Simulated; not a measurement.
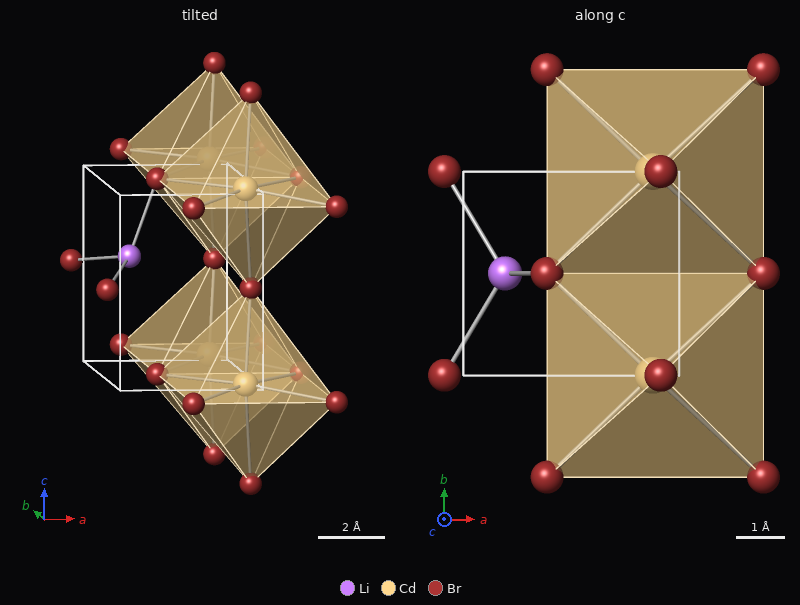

View slightly off an axis and along the c axis, drawn as a polyhedral model. The parallelepiped is the conventional unit cell. Some atoms of the next cells are drawn as well. Cell: a = 4.52 Å, b = 4.25 Å, c = 6.10 Å, α = 90.00°, β = 92.71°, γ = 90.00°.

Its origin is a structure type filled with these elements by a generator (whether the compound takes this form wasn't checked). Earlier steps of the study, as a rule a relaxation of our own, may have changed the cell and positions, so they can lie some per cent off the listed ones. A calculation with the program used it as input.

> Explain the picture.

It has the composition LiCdBr₂. The symmetry is that of Pm (No. 6), on a primitive monoclinic lattice. Content of the cell: 1 Li, 1 Cd, 2 Br (Z = 1). The polyhedra are CdBr6 octahedra; they share corners and edges. The coordination shell of Li holds three Br in a trigonal pyramidal arrangement at about 2.5 Å. The Cd atoms are each bonded to six Br in a distorted octahedral arrangement at about 3.0 to 3.1 Å. Br takes two kinds of site: 1a with two Li and two Cd (about 2.5 Å to Li, 3.0 to 3.1 Å to Cd); 1b with four Cd and one Li in a distorted square pyramidal arrangement (about 3.1 Å to Cd, 2.5 Å to Li). The bonds build a three-dimensional framework.

The calculation used DFT PBE, scalar-relativistic, plane waves, PAW, with a 420 eV plane-wave basis, k-points about 0.14 Å⁻¹ apart, Gaussian smearing of 0.1 eV, no spin polarisation.

> Is it conducting or gapped at this level?

A metal: bands cross the Fermi level.

> What net charge does each kind of atom have (Bader)?

Li +0.90 e; Cd +0.56 e; Br -0.77 to -0.68 e.

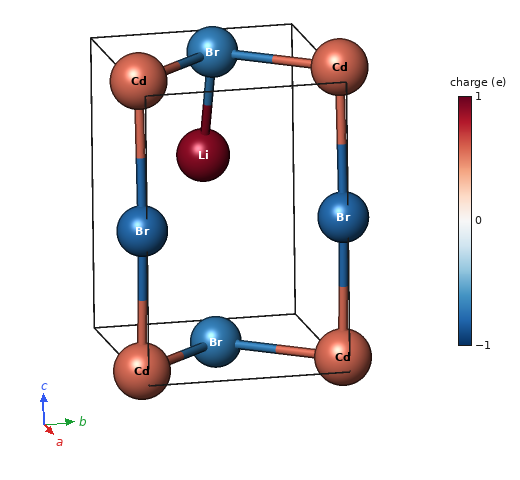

The atoms coloured by those charges. The run's cell of 4 atoms is drawn, so axes and origin can differ from the first picture.

> Has the structure come to rest?

Yes. All forces vanish to within 0.01 eV/Å. The pressure is 0.0 GPa, close to zero.

The PBE single point behind this (4 atoms in its input) took 3.6 min of wall time on one thread of Intel Xeon at 2.7 GHz, with a peak memory of 1.3 GiB. Launch command: `dft run input.yaml --threads 1 --pin off --max-ram 2560MiB --backend cpu --events-out ev --progress --plain --runs-dir out`. The host was shared, so the time is rough. The program was a development build.
